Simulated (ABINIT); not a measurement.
G0W0 calculation, with input and output: HfO2 (part 1 of 3)

- system: HfO2 (Fm-3m, 3 atoms in the cell)
- method: Kohn-Sham DFT of a periodic cell, PBE, PseudoDojo NC SR PBE v0.4.1 standard, G0W0, no spin polarisation (ABINIT 10.8.3)

The structure derives from an entry of the Crystallography Open Database.

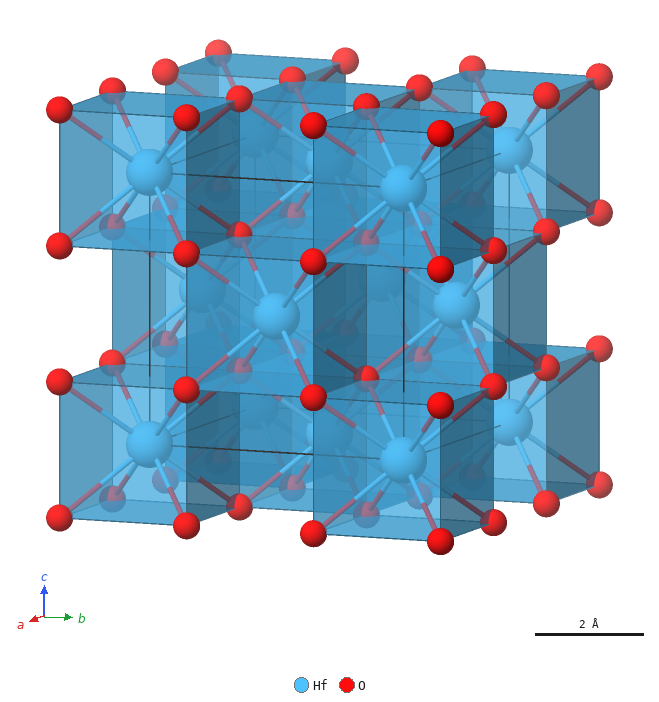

The structure as given in the input (polyhedral view of the cell 4 times as large as that of the calculation, set on its symmetry axes, seen slightly off an axis; polyhedra are completed across the faces of the cell).

Input file:
```
# Datasets
ndtset 4

# Pseudopotentials
pp_dirpath "./"
pseudos "Hf.upf, O.upf"

# Structure
acell 3*1.0
rprim
     0.0000000000     4.8329745637     4.8329745637
     4.8329745637     0.0000000000     4.8329745637
     4.8329745637     4.8329745637     0.0000000000
ntypat 2
znucl 72 8
natom 3
typat 1 2 2
xred
            0.0            0.0            0.0
            3/4            3/4            3/4
            1/4            1/4            1/4

# Plane-wave basis
ecut 35.0

# k points
kptopt 1
ngkpt 6 6 6
nshiftk 1
shiftk 0.0 0.0 0.0
istwfk *1

# Exchange and correlation
ixc 11

# Bands and occupations
occopt 1

# SCF cycle
nstep 80
diemac 6.0

# Output
iomode 3
prteig 0
prtebands 0

# Dataset 1: ground state
nband1 12
tolvrs1 1.0e-12
prtden1 1
prtwf1 0

# Dataset 2: empty bands at fixed density
iscf2 -2
getden2 1
nband2 154
nbdbuf2 14
tolwfr2 1.0e-12
nstep2 120
prtden2 0

# Dataset 3: screening
optdriver3 3
getwfk3 2
nband3 140
ecuteps3 11.0
ecutwfn3 22.0
inclvkb3 2
ppmodel3 4
nfreqim3 0

# Dataset 4: self-energy
optdriver4 4
getwfk4 2
nband4 140
ecuteps4 11.0
ecutsigx4 35.0
ecutwfn4 35.0
symsigma4 1
getscr4 3
getden4 1
ppmodel4 4
gw_qprange4 0
```

Hardware: 4 threads of Arm Neoverse V1, 24 GiB of memory available, shared host.

Command:
```bash
mpirun --bind-to none -np 4 abinit run.abi > log 2>&1
```

Log:
```
.Version 10.8.3 of ABINIT
 DATASET    1 : space group Fm -3 m (#225); Bravais cF (face-center cubic)
================================================================================
 Values of the parameters that define the memory need for DATASET  1.
     intxc =       0    ionmov =       0      iscf =       7    lmnmax =       8
     lnmax =       8     mgfft =      40  mpssoang =       4    mqgrid =    3001
     natom =       3  nloc_mem =       1    nspden =       1   nspinor =       1
    nsppol =       1      nsym =      48    n1xccc =    2501    ntypat =       2
    occopt =       1   xclevel =       2
       mpw =        2252          nfft =       64000          nkpt =          16
================================================================================
================================================================================

 DATASET    2 : space group Fm -3 m (#225); Bravais cF (face-center cubic)
================================================================================
 Values of the parameters that define the memory need for DATASET  2.
     intxc =       0    ionmov =       0      iscf =      -2    lmnmax =       8
     lnmax =       8     mgfft =      40  mpssoang =       4    mqgrid =    3001
     natom =       3  nloc_mem =       1    nspden =       1   nspinor =       1
    nsppol =       1      nsym =      48    n1xccc =    2501    ntypat =       2
    occopt =       1   xclevel =       2
       mpw =        2252          nfft =       64000          nkpt =          16
================================================================================
================================================================================

 DATASET    3 : space group Fm -3 m (#225); Bravais cF (face-center cubic)
================================================================================
 Values of the parameters that define the memory need for DATASET  3.
     intxc =       0    ionmov =       0      iscf =       7    lmnmax =       8
     lnmax =       8     mgfft =      30  mpssoang =       4    mqgrid =    3001
     natom =       3  nloc_mem =       1    nspden =       1   nspinor =       1
    nsppol =       1      nsym =      48    n1xccc =    2501    ntypat =       2
    occopt =       1   xclevel =       2
       mpw =        1139          nfft =       27000          nkpt =          16
================================================================================
================================================================================

 DATASET    4 : space group Fm -3 m (#225); Bravais cF (face-center cubic)
================================================================================
 Values of the parameters that define the memory need for DATASET  4.
     intxc =       0    ionmov =       0      iscf =       7    lmnmax =       8
     lnmax =       8     mgfft =      40  mpssoang =       4    mqgrid =    3001
     natom =       3  nloc_mem =       1    nspden =       1   nspinor =       1
    nsppol =       1      nsym =      48    n1xccc =    2501    ntypat =       2
    occopt =       1   xclevel =       2
       mpw =        2252          nfft =       64000          nkpt =          16
================================================================================
================================================================================

--------------------------------------------------------------------------------
------------- Echo of variables that govern the present computation ------------
--------------------------------------------------------------------------------
 -outvars: echo values of preprocessed input variables --------
            acell      1.0000000000E+00  1.0000000000E+00  1.0000000000E+00 Bohr
              amu      1.78490000E+02  1.59994000E+01
           diemac      6.00000000E+00
             ecut1     3.50000000E+01 Hartree
             ecut2     3.50000000E+01 Hartree
             ecut3     2.20000000E+01 Hartree
             ecut4     3.50000000E+01 Hartree
          ecuteps1     0.00000000E+00 Hartree
          ecuteps2     0.00000000E+00 Hartree
          ecuteps3     1.10000000E+01 Hartree
          ecuteps4     1.10000000E+01 Hartree
         ecutsigx1     0.00000000E+00 Hartree
         ecutsigx2     0.00000000E+00 Hartree
         ecutsigx3     0.00000000E+00 Hartree
         ecutsigx4     3.50000000E+01 Hartree
          ecutwfn1     0.00000000E+00 Hartree
          ecutwfn2     0.00000000E+00 Hartree
          ecutwfn3     2.20000000E+01 Hartree
          ecutwfn4     3.50000000E+01 Hartree
           getden1          0
           getden2          1
           getden3          0
           getden4          1
           getscr1          0
           getscr2          0
           getscr3          0
           getscr4          3
           getwfk1          0
           getwfk2          0
           getwfk3          2
           getwfk4          2
             iscf1          7
             iscf2         -2
             iscf3          7
             iscf4          7
              ixc          11
           jdtset        1    2    3    4
         kptrlatt        6    0    0      0    6    0      0    0    6
          kptrlen      4.10091490E+01
            natom           3
            nband1         12
            nband2        154
            nband3        140
            nband4        140
           nbdbuf1          0
           nbdbuf2         14
           nbdbuf3          0
           nbdbuf4          0
           ndtset           4
          nfreqim1         -1
          nfreqim2         -1
          nfreqim3          0
          nfreqim4         -1
            ngfft1         40      40      40
            ngfft2         40      40      40
            ngfft3         30      30      30
            ngfft4         40      40      40
             nkpt          16
           npweps1          0
           npweps2          0
           npweps3        411
           npweps4        411
          npwsigx1          0
          npwsigx2          0
          npwsigx3          0
          npwsigx4       2229
            nstep1         80
            nstep2        120
            nstep3         80
            nstep4         80
             nsym          48
           ntypat           2
        optdriver1          0
        optdriver2          0
        optdriver3          3
        optdriver4          4
          ppmodel1          1
          ppmodel2          1
          ppmodel3          4
          ppmodel4          4
           prtden1          1
           prtden2          0
           prtden3          1
           prtden4          1
        prtebands           0
           prteig           0
            prtwf1          0
            prtwf2          1
            prtwf3          1
            prtwf4          1
            rprim      0.0000000000E+00  4.8329745637E+00  4.8329745637E+00
                       4.8329745637E+00  0.0000000000E+00  4.8329745637E+00
                       4.8329745637E+00  4.8329745637E+00  0.0000000000E+00
          spgroup         225
           tolvrs1     1.00000000E-12
           tolvrs2     0.00000000E+00
           tolvrs3     0.00000000E+00
           tolvrs4     0.00000000E+00
           tolwfr1     0.00000000E+00
           tolwfr2     1.00000000E-12
           tolwfr3     0.00000000E+00
           tolwfr4     0.00000000E+00
            typat      1  2  2
           xangst      0.0000000000E+00  0.0000000000E+00  0.0000000000E+00
                       3.8362499974E+00  3.8362499974E+00  3.8362499974E+00
                       1.2787499991E+00  1.2787499991E+00  1.2787499991E+00
            xcart      0.0000000000E+00  0.0000000000E+00  0.0000000000E+00
                       7.2494618456E+00  7.2494618456E+00  7.2494618456E+00
                       2.4164872818E+00  2.4164872818E+00  2.4164872819E+00
             xred      0.0000000000E+00  0.0000000000E+00  0.0000000000E+00
                       7.5000000000E-01  7.5000000000E-01  7.5000000000E-01
                       2.5000000000E-01  2.5000000000E-01  2.5000000000E-01
            znucl       72.00000    8.00000

================================================================================

 chkinp: Checking input parameters for consistency, jdtset=   1.

 chkinp: Checking input parameters for consistency, jdtset=   2.

 chkinp: Checking input parameters for consistency, jdtset=   3.

 chkinp: Checking input parameters for consistency, jdtset=   4.

================================================================================
== DATASET  1 ==================================================================

--- !DatasetInfo
iteration_state: {dtset: 1, }
dimensions: {natom: 3, nkpt: 16, mband: 12, nsppol: 1, nspinor: 1, nspden: 1, mpw: 2252, }
cutoff_energies: {ecut:  35.0, pawecutdg:  -1.0, }
electrons: {nelect:   2.40000000E+01, charge:   0.00000000E+00, occopt:   1.00000000E+00, tsmear:   1.00000000E-02, }
meta: {optdriver: 0, ionmov: 0, optcell: 0, iscf: 7, paral_kgb: 0, }
...

 Exchange-correlation functional for the present dataset will be:
  GGA: Perdew-Burke-Ernzerhof functional - ixc=11
  J.P.Perdew, K.Burke, M.Ernzerhof, PRL 77, 3865 (1996)

 Real(R)+Recip(G) space primitive vectors, cartesian coordinates (Bohr,Bohr^-1):
 R(1)=  0.0000000  4.8329746  4.8329746  G(1)= -0.1034560  0.1034560  0.1034560
 R(2)=  4.8329746  0.0000000  4.8329746  G(2)=  0.1034560 -0.1034560  0.1034560
 R(3)=  4.8329746  4.8329746  0.0000000  G(3)=  0.1034560  0.1034560 -0.1034560
 Unit cell volume ucvol=  2.2577379E+02 bohr^3
 Angles (23,13,12)=  6.00000000E+01  6.00000000E+01  6.00000000E+01 degrees

 getcut: wavevector=  0.0000  0.0000  0.0000  ngfft=  40  40  40
         ecut(hartree)=     35.000   => boxcut(ratio)=   2.19751

--- Pseudopotential description ------------------------------------------------
- pspini: atom type   1  psp file is ./Hf.upf
  72.00000  12.00000  171031                  znucl, zion, pspdat
12 -101130 3 -1 1656                          pspcod,pspxc,lmax,lloc,mmax
     nproj     2     2     2     2

- pspini: atom type   2  psp file is ./O.upf
   8.00000   6.00000  171031                  znucl, zion, pspdat
12 -101130 2 -1 936                           pspcod,pspxc,lmax,lloc,mmax
     nproj     2     2     1     0

   8.24044876E+02                                ecore*ucvol(ha*bohr**3)
--------------------------------------------------------------------------------

================================================================================

--- !BeginCycle
iteration_state: {dtset: 1, }
solver: {iscf: 7, nstep: 80, nline: 4, wfoptalg: 0, }
tolerances: {tolvrs: 1.00E-12, }
...

     iter   Etot(hartree)      deltaE(h)  residm     vres2
 ETOT  1  -89.412538452480    -8.941E+01 2.854E-01 1.098E+03
 ETOT  2  -89.197168773559     2.154E-01 1.216E-02 2.019E+03
 ETOT  3  -89.694588599938    -4.974E-01 5.598E-03 4.871E+01
 ETOT  4  -89.702253064122    -7.664E-03 4.706E-04 8.210E+00
 ETOT  5  -89.703846896530    -1.594E-03 3.240E-05 3.165E-02
 ETOT  6  -89.703854416338    -7.520E-06 3.577E-06 7.315E-04
 ETOT  7  -89.703854590447    -1.741E-07 2.264E-07 3.407E-05
 ETOT  8  -89.703854604075    -1.363E-08 3.183E-08 6.595E-07
 ETOT  9  -89.703854604490    -4.154E-10 2.323E-09 2.936E-08
 ETOT 10  -89.703854604521    -3.153E-11 3.320E-10 2.151E-09
 ETOT 11  -89.703854604529    -7.091E-12 2.410E-11 2.987E-12
 ETOT 12  -89.703854604528     9.663E-13 3.543E-12 1.095E-13

 At SCF step   12       vres2   =  1.09E-13 < tolvrs=  1.00E-12 =>converged.

 Cartesian components of stress tensor (hartree/bohr^3)
  sigma(1 1)=  2.15017588E-04  sigma(3 2)=  0.00000000E+00
  sigma(2 2)=  2.15017588E-04  sigma(3 1)=  0.00000000E+00
  sigma(3 3)=  2.15017588E-04  sigma(2 1)=  0.00000000E+00
```

Time and hardware: the ABINIT run behind this (3 atoms in its input) took 6.3 min (wall time) on 4 MPI ranks of Arm Neoverse V1. The machine was shared with other jobs, which can slow a run.
